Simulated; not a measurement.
# AlGeH2 (doublet): PBE, r2SCAN, PBE0, B3LYP, CAM-B3LYP over vertical spin and charge gaps and displaced geometries, cc-pVDZ

How well do these functionals follow the top wave-function level for AlGeH2 (doublet) over vertical spin and charge gaps and displaced geometries?

Computed with an electronic-structure code, Gaussian basis. Level: cc-pVDZ, all electrons in the functionals.

To be run: PBE, r2SCAN, PBE0, B3LYP, CAM-B3LYP, at charge 0, doublet; charge 0, quartet; charge 1, singlet; charge 1, triplet; displaced geometry v1; displaced geometry v2 (not every functional at every point).

28 further runs of the same task are left out: 2 for a known fault of the program, 15 that didn't finish, 11 set aside as unsound or not needed. Runs told in other sessions of the task aren't counted.

### Step 1. The geometry

The geometry is a PBE0/def2-TZVP stationary point (not a proven minimum). No spin-orbit coupling is included. The filled d shell of Ge may be among the frozen orbitals whatever the setting's name suggests.

4 atoms, charge 0, spin multiplicity 2.

Atoms are counted from 1 here; the program's logs count them from 0.

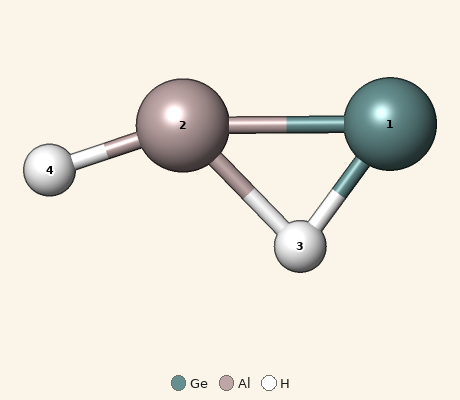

The geometry (germanium teal, aluminium light grey, hydrogen white); atoms are numbered from 1 in the order of the file.

No dispersion term is added. B3LYP takes the VWN-RPA correlation.

The geometry shown and the zero of energy belong to the point charge 0, doublet. The yardstick, UCCSDT(Q), and other wave-function levels (R restricted, U unrestricted, valence and pair active spaces) come from earlier runs.

### Step 2. PBE, charge 0, doublet

The input, in.yaml:

```yaml
crystal:
  periodic: [false, false, false]
  atoms:
    - {symbol: Ge, position_ang: [0.000000, 0.003318, 0.673029]}
    - {symbol: Al, position_ang: [0.000000, -0.073496, -1.676950]}
    - {symbol: H, position_ang: [0.000000, 1.354593, -0.403542]}
    - {symbol: H, position_ang: [0.000000, 0.373709, -3.209907]}
basis:
  gaussian: {orbitals: cc-pVDZ}
magnetization: {spin_polarized: true, initial_magnetization: 1}
hamiltonian: {xc: {name: PBE}}
output: {orbitals: {seedname: orbitals}}
```

Launch:

```
$ dft run in.yaml --threads 1 --pin off --events-out ev --progress --plain --max-ram 2393MiB
```

Log, shortened:

```text
Functional definition: PBE
  name "PBE"
  cite "Perdew, Burke & Ernzerhof, Phys. Rev. Lett. 77, 3865 (1996) doi:10.1103/PhysRevLett.77.3865"
  parent pbe
[...]
596 factors; integrals over basis functions are off by at most 1.1e-3 eV
[...]
mean field -63132.87046163 eV, -2320.0901964682 hartree, gradient 3.9e-5 eV, S^2 0.752927; 0 other end points of the search recorded, 0 dependent functions left out
reference -63132.87049592 eV, -2320.0901977283 hartree; 24, 23 occupied and 31, 32 virtual orbitals, 596 factors
Total energy: -63132.87049592 eV, -2320.0901977283 hartree
```

Run time: 2.3 s. Hardware: 1 thread of Arm Neoverse V1, shared host.

From the report: ⟨S²⟩ of the determinant 0.753 (pure doublet: 0.75).

### Step 3. PBE, charge 0, quartet

in.yaml: that of step 2 with these lines changed.

```diff
@@ -9,3 +9,3 @@
   gaussian: {orbitals: cc-pVDZ}
-magnetization: {spin_polarized: true, initial_magnetization: 1}
+magnetization: {spin_polarized: true, initial_magnetization: 3}
 hamiltonian: {xc: {name: PBE}}
```

Launched as before.

Log, shortened:

```text
Functional definition: PBE
  name "PBE"
  cite "Perdew, Burke & Ernzerhof, Phys. Rev. Lett. 77, 3865 (1996) doi:10.1103/PhysRevLett.77.3865"
  parent pbe
[...]
596 factors; integrals over basis functions are off by at most 1.1e-3 eV
[...]
mean field -63130.15263602 eV, -2319.9903182195 hartree, gradient 8.7e-6 eV, S^2 3.753499; 5 other end points of the search recorded, 0 dependent functions left out
reference -63130.15267283 eV, -2319.9903195723 hartree; 25, 22 occupied and 30, 33 virtual orbitals, 596 factors
Total energy: -63130.15267283 eV, -2319.9903195723 hartree
```

Run time: 5.5 s. Hardware: 1 thread of Arm Neoverse V1, shared host.

From the report: ⟨S²⟩ of the determinant 3.753 (pure quartet: 3.75).

From charge 0, doublet: +2.718 eV.

### Step 4. PBE, charge 1, singlet

in.yaml: that of step 3 with these lines changed.

```diff
@@ -9,3 +9,4 @@
   gaussian: {orbitals: cc-pVDZ}
-magnetization: {spin_polarized: true, initial_magnetization: 3}
+total_charge: 1
+magnetization: {spin_polarized: true, initial_magnetization: 0}
 hamiltonian: {xc: {name: PBE}}
```

Launched as before.

Log, shortened:

```text
Functional definition: PBE
  name "PBE"
  cite "Perdew, Burke & Ernzerhof, Phys. Rev. Lett. 77, 3865 (1996) doi:10.1103/PhysRevLett.77.3865"
  parent pbe
[...]
596 factors; integrals over basis functions are off by at most 1.1e-3 eV
[...]
mean field -63125.17436366 eV, -2319.8073700845 hartree, gradient 3.0e-6 eV, S^2 0.000000; 7 other end points of the search recorded, 0 dependent functions left out
reference -63125.17439851 eV, -2319.8073713651 hartree; 23, 23 occupied and 32, 32 virtual orbitals, 596 factors
Total energy: -63125.17439851 eV, -2319.8073713651 hartree
```

Wall time 7.5 s (1 thread of Arm Neoverse V1, shared host).

From the report: ⟨S²⟩ of the determinant 0.000 (pure singlet: 0.00).

From charge 0, doublet: +7.696 eV.

### Step 5. PBE, charge 1, triplet

in.yaml: that of step 4 with these lines changed.

```diff
@@ -10,3 +10,3 @@
 total_charge: 1
-magnetization: {spin_polarized: true, initial_magnetization: 0}
+magnetization: {spin_polarized: true, initial_magnetization: 2}
 hamiltonian: {xc: {name: PBE}}
```

The command is unchanged.

Log, shortened:

```text
Functional definition: PBE
  name "PBE"
  cite "Perdew, Burke & Ernzerhof, Phys. Rev. Lett. 77, 3865 (1996) doi:10.1103/PhysRevLett.77.3865"
  parent pbe
[...]
596 factors; integrals over basis functions are off by at most 1.1e-3 eV
[...]
mean field -63124.53076831 eV, -2319.7837183918 hartree, gradient 3.2e-5 eV, S^2 2.003760; 0 other end points of the search recorded, 0 dependent functions left out
reference -63124.53080626 eV, -2319.7837197863 hartree; 24, 22 occupied and 31, 33 virtual orbitals, 596 factors
Total energy: -63124.53080626 eV, -2319.7837197863 hartree
```

Run time: 2 s. Hardware: 1 thread of Arm Neoverse V1, shared host.

From the report: ⟨S²⟩ of the determinant 2.004 (pure triplet: 2.00).

From charge 0, doublet: +8.340 eV.

### Step 6. PBE, displaced geometry v1

The input, in.yaml:

```yaml
crystal:
  periodic: [false, false, false]
  atoms:
    - {symbol: Ge, position_ang: [0.000306, 0.007370, 0.676761]}
    - {symbol: Al, position_ang: [-0.000528, -0.085587, -1.684371]}
    - {symbol: H, position_ang: [0.047436, 1.401812, -0.453577]}
    - {symbol: H, position_ang: [-0.055340, 0.358114, -3.230139]}
basis:
  gaussian: {orbitals: cc-pVDZ}
magnetization: {spin_polarized: true, initial_magnetization: 1}
hamiltonian: {xc: {name: PBE}}
output: {orbitals: {seedname: orbitals}}
```

The command is unchanged.

Log, shortened:

```text
Functional definition: PBE
  name "PBE"
  cite "Perdew, Burke & Ernzerhof, Phys. Rev. Lett. 77, 3865 (1996) doi:10.1103/PhysRevLett.77.3865"
  parent pbe
[...]
596 factors; integrals over basis functions are off by at most 1.4e-3 eV
[...]
mean field -63132.87293677 eV, -2320.0902874281 hartree, gradient 2.3e-5 eV, S^2 0.752943; 0 other end points of the search recorded, 0 dependent functions left out
reference -63132.87297100 eV, -2320.0902886860 hartree; 24, 23 occupied and 31, 32 virtual orbitals, 596 factors
Total energy: -63132.87297100 eV, -2320.0902886860 hartree
```

Run time: 2.3 s. Hardware: 1 thread of Arm Neoverse V1, shared host.

From the report: ⟨S²⟩ of the determinant 0.753 (pure doublet: 0.75).

From charge 0, doublet: -0.002 eV.

### Step 7. PBE, displaced geometry v2

The input, in.yaml:

```yaml
crystal:
  periodic: [false, false, false]
  atoms:
    - {symbol: Ge, position_ang: [0.044695, 0.002120, 0.669703]}
    - {symbol: Al, position_ang: [-0.120179, -0.066320, -1.668682]}
    - {symbol: H, position_ang: [-0.043559, 1.329345, -0.403455]}
    - {symbol: H, position_ang: [0.039550, 0.293191, -3.191605]}
basis:
  gaussian: {orbitals: cc-pVDZ}
magnetization: {spin_polarized: true, initial_magnetization: 1}
hamiltonian: {xc: {name: PBE}}
output: {orbitals: {seedname: orbitals}}
```

Same command.

Log, shortened:

```text
Functional definition: PBE
  name "PBE"
  cite "Perdew, Burke & Ernzerhof, Phys. Rev. Lett. 77, 3865 (1996) doi:10.1103/PhysRevLett.77.3865"
  parent pbe
[...]
596 factors; integrals over basis functions are off by at most 1.2e-3 eV
[...]
mean field -63132.83556919 eV, -2320.0889141950 hartree, gradient 5.8e-5 eV, S^2 0.752949; 0 other end points of the search recorded, 0 dependent functions left out
reference -63132.83560340 eV, -2320.0889154522 hartree; 24, 23 occupied and 31, 32 virtual orbitals, 596 factors
Total energy: -63132.83560340 eV, -2320.0889154522 hartree
```

Run time: 2.1 s. Hardware: 1 thread of Arm Neoverse V1, shared host.

From the report: ⟨S²⟩ of the determinant 0.753 (pure doublet: 0.75).

From charge 0, doublet: +0.035 eV.

### Step 8. r2SCAN, charge 0, doublet

The input, in.yaml:

```yaml
crystal:
  periodic: [false, false, false]
  atoms:
    - {symbol: Ge, position_ang: [0.000000, 0.003318, 0.673029]}
    - {symbol: Al, position_ang: [0.000000, -0.073496, -1.676950]}
    - {symbol: H, position_ang: [0.000000, 1.354593, -0.403542]}
    - {symbol: H, position_ang: [0.000000, 0.373709, -3.209907]}
basis:
  gaussian: {orbitals: cc-pVDZ}
magnetization: {spin_polarized: true, initial_magnetization: 1}
hamiltonian: {xc: {name: r2SCAN}}
output: {forces: true}
```

Same command.

Log:

```text
Functional definition: r2SCAN
  name "r2SCAN"
  cite "Furness, Kaplan, Ning, Perdew & Sun, J. Phys. Chem. Lett. 11, 8208 (2020) doi:10.1021/acs.jpclett.0c02405"
  cite "Furness, Kaplan, Ning, Perdew & Sun, J. Phys. Chem. Lett. 11, 9248 (2020) doi:10.1021/acs.jpclett.0c03077"
  parent r2scan
  parameter k0 = 0.174
  parameter k1 = 0.065
  parameter a1 = 4.9479
  exchange = r2scan_x(k0 = k0, k1 = k1, a1 = a1)
  correlation = r2scan_c
596 factors; integrals over basis functions are off by at most 1.1e-3 eV
mean field evaluation 1: about -63143.3100 eV, gradient 8.6e0 eV
mean field evaluation 2: about -63143.1037 eV, gradient 9.5e0 eV
mean field evaluation 4: about -63144.0702 eV, gradient 1.2e0 eV
mean field evaluation 8: about -63144.0848 eV, gradient 1.7e-2 eV
mean field evaluation 16: about -63144.0848 eV, gradient 3.8e-5 eV
mean field -63144.08484279 eV, -2320.5023173744 hartree, gradient 3.8e-5 eV, S^2 0.756251; 0 other end points of the search recorded, 0 dependent functions left out
the calculation of the forces begins
reference -63144.08485596 eV, -2320.5023178587 hartree; 24, 23 occupied and 31, 32 virtual orbitals, 596 factors
Total energy: -63144.08485596 eV, -2320.5023178587 hartree
Atom 0 at     0.000000     0.003318     0.673029 Å, force    -0.000000     0.001148     0.147354 eV/Å
Atom 1 at     0.000000    -0.073496    -1.676950 Å, force     0.000000    -0.076552    -0.055864 eV/Å
Atom 2 at     0.000000     1.354593    -0.403542 Å, force     0.000000     0.035762     0.017397 eV/Å
Atom 3 at     0.000000     0.373709    -3.209907 Å, force    -0.000000     0.039641    -0.108888 eV/Å
Dipole moment:     0.000000    -0.067192    -0.260641 e Å
```

Run time: 6 s. Hardware: 1 thread of Arm Neoverse V1, shared host.

From the report: ⟨S²⟩ of the determinant 0.756 (pure doublet: 0.75).

### Step 9. r2SCAN, charge 0, quartet

in.yaml: that of step 8 with these lines changed.

```diff
@@ -9,3 +9,3 @@
   gaussian: {orbitals: cc-pVDZ}
-magnetization: {spin_polarized: true, initial_magnetization: 1}
+magnetization: {spin_polarized: true, initial_magnetization: 3}
 hamiltonian: {xc: {name: r2SCAN}}
```

Launched as before.

Log:

```text
Functional definition: r2SCAN
  name "r2SCAN"
  cite "Furness, Kaplan, Ning, Perdew & Sun, J. Phys. Chem. Lett. 11, 8208 (2020) doi:10.1021/acs.jpclett.0c02405"
  cite "Furness, Kaplan, Ning, Perdew & Sun, J. Phys. Chem. Lett. 11, 9248 (2020) doi:10.1021/acs.jpclett.0c03077"
  parent r2scan
  parameter k0 = 0.174
  parameter k1 = 0.065
  parameter a1 = 4.9479
  exchange = r2scan_x(k0 = k0, k1 = k1, a1 = a1)
  correlation = r2scan_c
596 factors; integrals over basis functions are off by at most 1.1e-3 eV
mean field evaluation 1: about -63140.9002 eV, gradient 7.4e0 eV
mean field evaluation 2: about -63141.1197 eV, gradient 5.4e0 eV
mean field evaluation 4: about -63141.4580 eV, gradient 6.8e-1 eV
mean field evaluation 8: about -63141.4626 eV, gradient 1.6e-2 eV
mean field evaluation 16: about -63141.4626 eV, gradient 7.2e-5 eV
mean field evaluation 32: about -63140.4268 eV, gradient 1.7e0 eV
mean field -63141.46256519 eV, -2320.4059504504 hartree, gradient 9.6e-6 eV, S^2 3.757062; 5 other end points of the search recorded, 0 dependent functions left out
the calculation of the forces begins
reference -63141.46257899 eV, -2320.4059509573 hartree; 25, 22 occupied and 30, 33 virtual orbitals, 596 factors
Total energy: -63141.46257899 eV, -2320.4059509573 hartree
Atom 0 at     0.000000     0.003318     0.673029 Å, force    -0.000000     0.528452     2.335111 eV/Å
Atom 1 at     0.000000    -0.073496    -1.676950 Å, force     0.000000    -1.047512    -1.823741 eV/Å
Atom 2 at     0.000000     1.354593    -0.403542 Å, force     0.000000    -0.358612    -0.520881 eV/Å
Atom 3 at     0.000000     0.373709    -3.209907 Å, force    -0.000000     0.877672     0.009511 eV/Å
Dipole moment:     0.000000     0.176942     0.134125 e Å
```

It took 16 s on 1 thread of Arm Neoverse V1, shared host.

From the report: ⟨S²⟩ of the determinant 3.757 (pure quartet: 3.75).

From charge 0, doublet: +2.622 eV.

### Step 10. r2SCAN, charge 1, singlet

in.yaml: that of step 9 with these lines changed.

```diff
@@ -9,3 +9,4 @@
   gaussian: {orbitals: cc-pVDZ}
-magnetization: {spin_polarized: true, initial_magnetization: 3}
+total_charge: 1
+magnetization: {spin_polarized: true, initial_magnetization: 0}
 hamiltonian: {xc: {name: r2SCAN}}
```

The command is unchanged.

Log:

```text
Functional definition: r2SCAN
  name "r2SCAN"
  cite "Furness, Kaplan, Ning, Perdew & Sun, J. Phys. Chem. Lett. 11, 8208 (2020) doi:10.1021/acs.jpclett.0c02405"
  cite "Furness, Kaplan, Ning, Perdew & Sun, J. Phys. Chem. Lett. 11, 9248 (2020) doi:10.1021/acs.jpclett.0c03077"
  parent r2scan
  parameter k0 = 0.174
  parameter k1 = 0.065
  parameter a1 = 4.9479
  exchange = r2scan_x(k0 = k0, k1 = k1, a1 = a1)
  correlation = r2scan_c
596 factors; integrals over basis functions are off by at most 1.1e-3 eV
mean field evaluation 1: about -63135.1168 eV, gradient 1.1e1 eV
mean field evaluation 2: about -63135.4779 eV, gradient 8.4e0 eV
mean field evaluation 4: about -63136.2160 eV, gradient 4.1e-1 eV
mean field evaluation 8: about -63136.2147 eV, gradient 5.1e-3 eV
mean field evaluation 16: about -63136.2394 eV, gradient 2.7e-1 eV
mean field evaluation 32: about -63136.2147 eV, gradient 3.1e-2 eV
mean field -63136.25028517 eV, -2320.2144026924 hartree, gradient 1.9e-5 eV, S^2 0.340928; 7 other end points of the search recorded, 0 dependent functions left out
the calculation of the forces begins
reference -63136.25029864 eV, -2320.2144031877 hartree; 23, 23 occupied and 32, 32 virtual orbitals, 596 factors
Total energy: -63136.25029864 eV, -2320.2144031877 hartree
Atom 0 at     0.000000     0.003318     0.673029 Å, force     0.000000     0.049331     1.523059 eV/Å
Atom 1 at     0.000000    -0.073496    -1.676950 Å, force     0.000000     0.052060    -1.901980 eV/Å
Atom 2 at     0.000000     1.354593    -0.403542 Å, force    -0.000000     0.058913     0.153166 eV/Å
Atom 3 at     0.000000     0.373709    -3.209907 Å, force    -0.000000    -0.160304     0.225755 eV/Å
Dipole moment:    -0.000000    -0.104203    -0.606596 e Å
```

Wall time 19 s (1 thread of Arm Neoverse V1, shared host).

From the report: ⟨S²⟩ of the determinant 0.341 (pure singlet: 0.00).

From charge 0, doublet: +7.835 eV.

### Step 11. r2SCAN, charge 1, triplet

in.yaml: that of step 10 with these lines changed.

```diff
@@ -10,3 +10,3 @@
 total_charge: 1
-magnetization: {spin_polarized: true, initial_magnetization: 0}
+magnetization: {spin_polarized: true, initial_magnetization: 2}
 hamiltonian: {xc: {name: r2SCAN}}
```

Launched as before.

Log:

```text
Functional definition: r2SCAN
  name "r2SCAN"
  cite "Furness, Kaplan, Ning, Perdew & Sun, J. Phys. Chem. Lett. 11, 8208 (2020) doi:10.1021/acs.jpclett.0c02405"
  cite "Furness, Kaplan, Ning, Perdew & Sun, J. Phys. Chem. Lett. 11, 9248 (2020) doi:10.1021/acs.jpclett.0c03077"
  parent r2scan
  parameter k0 = 0.174
  parameter k1 = 0.065
  parameter a1 = 4.9479
  exchange = r2scan_x(k0 = k0, k1 = k1, a1 = a1)
  correlation = r2scan_c
596 factors; integrals over basis functions are off by at most 1.1e-3 eV
mean field evaluation 1: about -63134.5224 eV, gradient 1.1e1 eV
mean field evaluation 2: about -63135.0197 eV, gradient 8.5e0 eV
mean field evaluation 4: about -63135.7480 eV, gradient 6.2e-1 eV
mean field evaluation 8: about -63135.7510 eV, gradient 1.7e-2 eV
mean field evaluation 16: about -63135.7510 eV, gradient 4.0e-5 eV
mean field -63135.75096368 eV, -2320.1960529663 hartree, gradient 4.0e-5 eV, S^2 2.010874; 0 other end points of the search recorded, 0 dependent functions left out
the calculation of the forces begins
reference -63135.75097755 eV, -2320.1960534758 hartree; 24, 22 occupied and 31, 33 virtual orbitals, 596 factors
Total energy: -63135.75097755 eV, -2320.1960534758 hartree
Atom 0 at     0.000000     0.003318     0.673029 Å, force    -0.000000    -0.274935     0.978274 eV/Å
Atom 1 at     0.000000    -0.073496    -1.676950 Å, force     0.000000     0.998860    -0.683923 eV/Å
Atom 2 at     0.000000     1.354593    -0.403542 Å, force     0.000000    -0.366935    -0.519539 eV/Å
Atom 3 at     0.000000     0.373709    -3.209907 Å, force    -0.000000    -0.356991     0.225188 eV/Å
Dipole moment:     0.000000    -0.085689    -0.704014 e Å
```

Wall time 6 s (1 thread of Arm Neoverse V1, shared host).

From the report: ⟨S²⟩ of the determinant 2.011 (pure triplet: 2.00).

From charge 0, doublet: +8.334 eV.

### Step 12. r2SCAN, displaced geometry v1

The input, in.yaml:

```yaml
crystal:
  periodic: [false, false, false]
  atoms:
    - {symbol: Ge, position_ang: [0.000306, 0.007370, 0.676761]}
    - {symbol: Al, position_ang: [-0.000528, -0.085587, -1.684371]}
    - {symbol: H, position_ang: [0.047436, 1.401812, -0.453577]}
    - {symbol: H, position_ang: [-0.055340, 0.358114, -3.230139]}
basis:
  gaussian: {orbitals: cc-pVDZ}
magnetization: {spin_polarized: true, initial_magnetization: 1}
hamiltonian: {xc: {name: r2SCAN}}
```

Launched as before.

Log, shortened:

```text
Functional definition: r2SCAN
  name "r2SCAN"
  cite "Furness, Kaplan, Ning, Perdew & Sun, J. Phys. Chem. Lett. 11, 8208 (2020) doi:10.1021/acs.jpclett.0c02405"
  cite "Furness, Kaplan, Ning, Perdew & Sun, J. Phys. Chem. Lett. 11, 9248 (2020) doi:10.1021/acs.jpclett.0c03077"
  parent r2scan
[...]
596 factors; integrals over basis functions are off by at most 1.4e-3 eV
[...]
mean field -63144.07102795 eV, -2320.5018096885 hartree, gradient 4.0e-5 eV, S^2 0.756189; 0 other end points of the search recorded, 0 dependent functions left out
reference -63144.07104113 eV, -2320.5018101728 hartree; 24, 23 occupied and 31, 32 virtual orbitals, 596 factors
Total energy: -63144.07104113 eV, -2320.5018101728 hartree
```

Run time: 5.5 s. Hardware: 1 thread of Arm Neoverse V1, shared host.

From the report: ⟨S²⟩ of the determinant 0.756 (pure doublet: 0.75).

From charge 0, doublet: +0.014 eV.

### Step 13. r2SCAN, displaced geometry v2

The input, in.yaml:

```yaml
crystal:
  periodic: [false, false, false]
  atoms:
    - {symbol: Ge, position_ang: [0.044695, 0.002120, 0.669703]}
    - {symbol: Al, position_ang: [-0.120179, -0.066320, -1.668682]}
    - {symbol: H, position_ang: [-0.043559, 1.329345, -0.403455]}
    - {symbol: H, position_ang: [0.039550, 0.293191, -3.191605]}
basis:
  gaussian: {orbitals: cc-pVDZ}
magnetization: {spin_polarized: true, initial_magnetization: 1}
hamiltonian: {xc: {name: r2SCAN}}
output: {forces: true}
```

Launched as before.

Log:

```text
Functional definition: r2SCAN
  name "r2SCAN"
  cite "Furness, Kaplan, Ning, Perdew & Sun, J. Phys. Chem. Lett. 11, 8208 (2020) doi:10.1021/acs.jpclett.0c02405"
  cite "Furness, Kaplan, Ning, Perdew & Sun, J. Phys. Chem. Lett. 11, 9248 (2020) doi:10.1021/acs.jpclett.0c03077"
  parent r2scan
  parameter k0 = 0.174
  parameter k1 = 0.065
  parameter a1 = 4.9479
  exchange = r2scan_x(k0 = k0, k1 = k1, a1 = a1)
  correlation = r2scan_c
596 factors; integrals over basis functions are off by at most 1.2e-3 eV
mean field evaluation 1: about -63143.2755 eV, gradient 8.7e0 eV
mean field evaluation 2: about -63143.0955 eV, gradient 9.5e0 eV
mean field evaluation 4: about -63144.0457 eV, gradient 1.2e0 eV
mean field evaluation 8: about -63144.0604 eV, gradient 2.1e-2 eV
mean field evaluation 16: about -63144.0605 eV, gradient 9.0e-5 eV
mean field -63144.06045139 eV, -2320.5014210073 hartree, gradient 1.3e-5 eV, S^2 0.756587; 0 other end points of the search recorded, 0 dependent functions left out
the calculation of the forces begins
reference -63144.06046463 eV, -2320.5014214936 hartree; 24, 23 occupied and 31, 32 virtual orbitals, 596 factors
Total energy: -63144.06046463 eV, -2320.5014214936 hartree
Atom 0 at     0.044695     0.002120     0.669703 Å, force    -0.041267    -0.115172     0.261647 eV/Å
Atom 1 at    -0.120179    -0.066320    -1.668682 Å, force     0.036722    -0.325267     0.173133 eV/Å
Atom 2 at    -0.043559     1.329345    -0.403455 Å, force     0.028715     0.274327    -0.035518 eV/Å
Atom 3 at     0.039550     0.293191    -3.191605 Å, force    -0.024171     0.166111    -0.399262 eV/Å
Dipole moment:    -0.042778    -0.041380    -0.271944 e Å
```

It took 6.5 s on 1 thread of Arm Neoverse V1, shared host.

From the report: ⟨S²⟩ of the determinant 0.757 (pure doublet: 0.75).

From charge 0, doublet: +0.024 eV.

(Continued in part 2 of 3.)
